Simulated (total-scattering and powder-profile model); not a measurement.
# Cs₃Bi₂Br₉: G(r) from the crystal structure

Cs₃Bi₂Br₉ (space group P3̄m1, No. 164), a = 7.972 Å and c = 9.867 Å. Total scattering of X-rays by this structure would give the G(r) below, computed and cut at Q = 18 Å⁻¹.

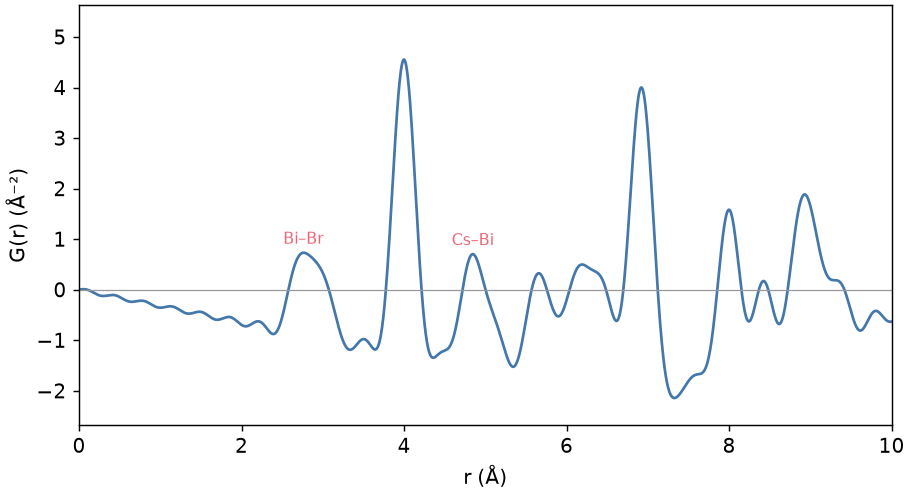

Bi–Br pairs make the first peak, at 2.76 Å. In the structure Bi has three Br neighbours at 2.71 Å. Bi–Br pairs at 2.98 Å lie under the same peak or beside it. Next come Br–Br pairs at 3.92 to 4.06 Å and Cs–Br pairs at 3.96 to 4.07 Å. With X-rays a pair counts by the product of its electrons: Bi–Bi weighs 5.6 times as much as Br–Br. Below the first distance there are no pairs, so G(r) falls along −4πρ₀r, here with ρ₀ = 0.026 atoms/Å³; the ripples on that line and between the peaks come from the cut at Q = 18 Å⁻¹.

```
 pair  distance (Å)  neighbours per first atom
Bi–Br          2.71                          3
Bi–Br          2.98                          3
Br–Br  3.92 to 4.06                          8
Cs–Br  3.96 to 4.07                         12
Cs–Bi  4.69 to 4.81                        2.7
Cs–Bi          4.98                          2
Cs–Bi          5.18                        0.7
```
